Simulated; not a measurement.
# BPN (doublet): the correlation ladder at distance B1–N2 = 1.687 Å, cc-pVDZ

Aim: climb from Hartree-Fock through coupled cluster and multireference methods for BPN (doublet) at one geometry and basis, and see what each rung misses.

Computed with an electronic-structure code, Gaussian basis. Level: cc-pVDZ, core rule «outside noble gas», up to 7 orbitals frozen.

The runs, in order: UHF; CCSD(T) on ROHF; CCSD(T) on UHF; BCCD(T) on ROHF; CISD; CCSDT(Q) on ROHF; CCSDT(Q) on UHF; CASSCF and MRCISD+Q, 3 electrons in 3 orbitals; CASSCF and NEVPT2, 3 electrons in 3 orbitals.

24 further runs of the same task are left out: 7 for a known fault of the program, 1 for a mislabelled method, 11 that didn't finish, 5 set aside as unsound or not needed.

### Step 1. The geometry

The geometry derives from a PBE0/def2-TZVP stationary point (not a proven minimum). One bond is set to the value named and the two fragments are kept rigid.

3 atoms, charge 0, spin multiplicity 2.

Atoms are counted from 1 here; the program's logs count them from 0.

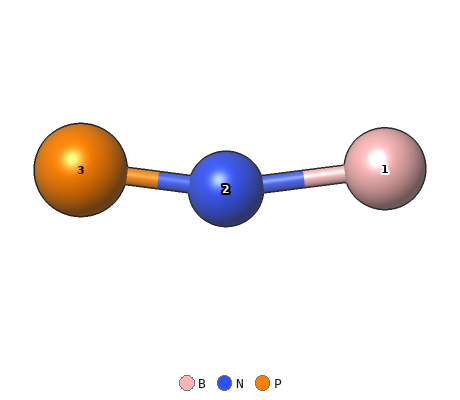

The geometry (boron pink, nitrogen blue, phosphorus orange); atoms are numbered from 1 in the order of the file.

In the tables R marks a restricted open-shell determinant and U an unrestricted one; 'pair' is the active space of 3 electrons in 3 orbitals; energies count from the table's Hartree-Fock row.

### Step 2. UHF

The input, in.yaml:

```yaml
crystal:
  periodic: [false, false, false]
  atoms:
    - {symbol: B, position_ang: [0.000000, -0.127926, 1.622471]}
    - {symbol: N, position_ang: [0.000000, 0.138614, -0.043340]}
    - {symbol: P, position_ang: [0.000000, -0.010688, -1.579132]}
basis:
  gaussian: {orbitals: cc-pVDZ}
magnetization: {spin_polarized: true, initial_magnetization: 1}
hamiltonian: {xc: hf}
output: {orbitals: {seedname: orbitals}}
```

The run is started by

```
> dft run in.yaml --threads 1 --pin off --events-out ev --progress --plain --max-ram 2393MiB
```

The program printed:

```text
Functional definition: HF
  name "HF"
  cite "Fock, Z. Phys. 61, 126 (1930) doi:10.1007/BF01340294"
  parent pbe
  exchange = exact_x
  correlation = 0
461 factors; integrals over basis functions are off by at most 9.3e-4 eV
mean field evaluation 1: about -11419.3809 eV, gradient 2.0e1 eV
mean field evaluation 2: about -11419.4295 eV, gradient 2.0e1 eV
mean field evaluation 4: about -11421.5188 eV, gradient 2.3e0 eV
mean field evaluation 8: about -11421.6068 eV, gradient 3.6e-1 eV
mean field evaluation 16: about -11421.6105 eV, gradient 1.0e-1 eV
mean field evaluation 32: about -11421.7134 eV, gradient 1.4e-1 eV
mean field evaluation 64: about -11421.6303 eV, gradient 2.8e-1 eV
mean field evaluation 96: about -11421.3354 eV, gradient 3.9e0 eV
mean field evaluation 128: about -11421.7134 eV, gradient 5.4e-2 eV
mean field evaluation 160: about -11421.6495 eV, gradient 6.7e-1 eV
mean field evaluation 192: about -11421.6773 eV, gradient 1.1e-1 eV
mean field evaluation 224: about -11421.5339 eV, gradient 1.5e0 eV
mean field evaluation 256: about -11421.3065 eV, gradient 2.2e0 eV
mean field evaluation 288: about -11421.6401 eV, gradient 1.4e-1 eV
mean field evaluation 320: about -11421.5508 eV, gradient 2.3e0 eV
mean field evaluation 352: about -11421.6107 eV, gradient 1.0e-1 eV
mean field evaluation 384: about -11421.7133 eV, gradient 5.1e-1 eV
mean field -11421.72919562 eV, -419.7408060128 hartree, gradient 9.5e-6 eV, S^2 1.245159; 4 other end points of the search recorded, 0 dependent functions left out
reference -11421.72919562 eV, -419.7408060128 hartree; 14, 13 occupied and 32, 33 virtual orbitals, 461 factors
Total energy: -11421.72919562 eV, -419.7408060128 hartree
```

It took 4.6 s on 1 thread of Arm Neoverse N1, shared host.

From the report: ⟨S²⟩ of the determinant 1.245 (pure doublet: 0.75).

### Step 3. CCSD(T) on ROHF

Edit in.yaml of step 2 so:

```diff
@@ -8,4 +8,3 @@
   gaussian: {orbitals: cc-pVDZ}
-magnetization: {spin_polarized: true, initial_magnetization: 1}
-hamiltonian: {xc: hf}
-output: {orbitals: {seedname: orbitals}}
+magnetization: {spin_polarized: false, initial_magnetization: 1}
+correlation: {method: ccsd_t, electrons: outside_noble_gas}
```

The command is unchanged.

The program printed, shortened:

```text
Functional definition: HF
  name "HF"
  cite "Fock, Z. Phys. 61, 126 (1930) doi:10.1007/BF01340294"
  parent pbe
[...]
461 factors; integrals over basis functions are off by at most 9.3e-4 eV
[...]
mean field -11421.52483284 eV, -419.7332958193 hartree, gradient 1.3e-6 eV, S^2 0.750000; 7 other end points of the search recorded, 0 dependent functions left out
[...]
determinant -11421.52483284 eV, -419.7332958193 hartree, with singles and doubles -11431.17122029 eV, -420.0877940194 hartree
determinant -11421.49331863 eV, -419.7321376935 hartree, with singles and doubles -11431.15667377 eV, -420.0872594449 hartree
determinant -11418.08479960 eV, -419.6068769295 hartree, with singles and doubles -11428.39375409 eV, -419.9857240191 hartree
determinant -11421.52483284 eV, -419.7332958193 hartree, with singles and doubles -11431.17254378 eV, -420.0878426567 hartree
determinant -11421.49331863 eV, -419.7321376935 hartree, with singles and doubles -11431.15778977 eV, -420.0873004571 hartree
7 core orbitals not correlated: weight in the atoms' cores, before any rotation towards them, 1.000 or more for the frozen orbitals, at most 0.000 for the correlated occupied ones
reference -11421.52483284 eV, -419.7332958193 hartree; 7, 6 occupied and 32, 33 virtual orbitals, 461 factors
second order -8.81902445 eV of doubles, -0.07172093 eV of singles
cycle   1  -9.64771053 eV  change    4.1e-7 eV  update   1.8e-6
perturbative correction -0.49805455 eV, -0.0183031670 hartree
Total energy: -11431.67059792 eV, -420.1061458088 hartree
```

Wall time 15 s (1 thread of Arm Neoverse N1, shared host).

From the report: correlation -10.1458 eV; T1 0.037; largest double amplitude 0.08.

### Step 4. CCSD(T) on UHF

Edit in.yaml of step 3 so:

```diff
@@ -8,3 +8,3 @@
   gaussian: {orbitals: cc-pVDZ}
-magnetization: {spin_polarized: false, initial_magnetization: 1}
+magnetization: {spin_polarized: true, initial_magnetization: 1}
 correlation: {method: ccsd_t, electrons: outside_noble_gas}
```

The command is unchanged.

The program printed, shortened:

```text
Functional definition: HF
  name "HF"
  cite "Fock, Z. Phys. 61, 126 (1930) doi:10.1007/BF01340294"
  parent pbe
[...]
461 factors; integrals over basis functions are off by at most 9.3e-4 eV
[...]
mean field -11421.72919562 eV, -419.7408060128 hartree, gradient 4.5e-8 eV, S^2 1.245152; 30 other end points of the search recorded, 0 dependent functions left out
determinant -11421.72919562 eV, -419.7408060128 hartree, with singles and doubles -11431.12180432 eV, -420.0859780160 hartree
determinant -11421.71315394 eV, -419.7402164921 hartree, with singles and doubles -11431.10014030 eV, -420.0851818781 hartree
determinant -11421.69883528 eV, -419.7396902911 hartree, with singles and doubles -11431.16855315 eV, -420.0876960039 hartree
determinant -11421.65407691 eV, -419.7380454513 hartree, with singles and doubles -11431.13078677 eV, -420.0863081149 hartree
[...]
determinant -11421.71315394 eV, -419.7402164921 hartree, with singles and doubles -11431.15222226 eV, -420.0870958549 hartree
determinant -11421.69883528 eV, -419.7396902911 hartree, with singles and doubles -11431.17885601 eV, -420.0880746270 hartree
determinant -11421.65407691 eV, -419.7380454513 hartree, with singles and doubles -11431.16437160 eV, -420.0875423347 hartree
determinant -11421.64370806 eV, -419.7376644030 hartree, with singles and doubles -11431.16586087 eV, -420.0875970645 hartree
7 core orbitals not correlated: weight in the atoms' cores, before any rotation towards them, 1.000 or more for the frozen orbitals, at most 0.000 for the correlated occupied ones
reference -11421.69883528 eV, -419.7396902911 hartree; 7, 6 occupied and 32, 33 virtual orbitals, 461 factors
second order -8.27371512 eV of doubles, -0.00000000 eV of singles
cycle   1  -9.48001954 eV  change    1.2e-6 eV  update   1.7e-6
perturbative correction -0.47285731 eV, -0.0173771856 hartree
Total energy: -11431.65171213 eV, -420.1054517690 hartree
```

Run time: 44 s. Hardware: 1 thread of Arm Neoverse N1, shared host.

From the report: ⟨S²⟩ of the determinant 1.041 (pure doublet: 0.75); correlation -9.9529 eV; T1 0.063; largest double amplitude 0.08.

### Step 5. BCCD(T) on ROHF

Edit in.yaml of step 4 so:

```diff
@@ -8,3 +8,3 @@
   gaussian: {orbitals: cc-pVDZ}
-magnetization: {spin_polarized: true, initial_magnetization: 1}
-correlation: {method: ccsd_t, electrons: outside_noble_gas}
+magnetization: {spin_polarized: false, initial_magnetization: 1}
+correlation: {method: bccd_t, electrons: outside_noble_gas}
```

Same command.

The program printed, shortened:

```text
Functional definition: HF
  name "HF"
  cite "Fock, Z. Phys. 61, 126 (1930) doi:10.1007/BF01340294"
  parent pbe
[...]
461 factors; integrals over basis functions are off by at most 9.3e-4 eV
[...]
mean field -11421.52483284 eV, -419.7332958193 hartree, gradient 1.3e-6 eV, S^2 0.750000; 7 other end points of the search recorded, 0 dependent functions left out
[...]
determinant -11421.52483284 eV, -419.7332958193 hartree, with singles and doubles -11431.17122029 eV, -420.0877940194 hartree
determinant -11421.49331863 eV, -419.7321376935 hartree, with singles and doubles -11431.15667377 eV, -420.0872594449 hartree
determinant -11418.08479960 eV, -419.6068769295 hartree, with singles and doubles -11428.39375409 eV, -419.9857240191 hartree
determinant -11421.52483284 eV, -419.7332958193 hartree, with singles and doubles -11431.17254378 eV, -420.0878426567 hartree
determinant -11421.49331863 eV, -419.7321376935 hartree, with singles and doubles -11431.15778977 eV, -420.0873004571 hartree
7 core orbitals not correlated: weight in the atoms' cores, before any rotation towards them, 1.000 or more for the frozen orbitals, at most 0.000 for the correlated occupied ones
reference -11421.52483284 eV, -419.7332958193 hartree; 7, 6 occupied and 32, 33 virtual orbitals, 461 factors
second order -8.81902445 eV of doubles, -0.07172093 eV of singles
cycle   1  -9.59481745 eV  change    5.3e-2 eV  update   2.2e-2
[...]
cycle  12  -9.61056161 eV  change    4.1e-6 eV  update   1.2e-5
perturbative correction -0.53989482 eV, -0.0198407688 hartree
Total energy: -11431.67528928 eV, -420.1063182131 hartree
```

It took 15 s on 1 thread of Arm Neoverse N1, shared host.

From the report: correlation -10.1505 eV; largest double amplitude 0.08.

### Step 6. CISD

Edit in.yaml of step 5 so:

```diff
@@ -9,2 +9,2 @@
 magnetization: {spin_polarized: false, initial_magnetization: 1}
-correlation: {method: bccd_t, electrons: outside_noble_gas}
+correlation: {active_space: {ras: {orbitals: [6, 1, 32], electrons: 13, max_holes: 2, max_particles: 2}, fixed_orbitals: true}}
```

The command is unchanged.

The program printed:

```text
Functional definition: HF
  name "HF"
  cite "Fock, Z. Phys. 61, 126 (1930) doi:10.1007/BF01340294"
  parent pbe
  exchange = exact_x
  correlation = 0
461 factors; integrals over basis functions are off by at most 9.3e-4 eV
mean field evaluation 1: about -11419.3484 eV, gradient 2.8e1 eV
mean field evaluation 2: about -11419.3971 eV, gradient 2.8e1 eV
mean field evaluation 4: about -11421.3984 eV, gradient 3.6e0 eV
mean field evaluation 8: about -11421.4879 eV, gradient 5.2e-1 eV
mean field evaluation 16: about -11421.4933 eV, gradient 2.2e-6 eV
mean field evaluation 32: about -11421.5248 eV, gradient 3.7e-4 eV
mean field evaluation 64: about -11421.4933 eV, gradient 3.4e-5 eV
mean field evaluation 96: about -11421.5248 eV, gradient 1.3e-6 eV
mean field -11421.52483284 eV, -419.7332958193 hartree, gradient 1.3e-6 eV, S^2 0.750000; 6 other end points of the search recorded, 0 dependent functions left out
reference -11421.52483284 eV, -419.7332958193 hartree; 14, 13 occupied and 32, 33 virtual orbitals, 461 factors
state -11430.00369546 eV, -420.0448882733 hartree
Total energy: -11430.00369546 eV, -420.0448882733 hartree
```

Wall time 6.5 s (1 thread of Arm Neoverse N1, shared host).

From the report: 50,096 determinants.

[end of part 1 of 2]
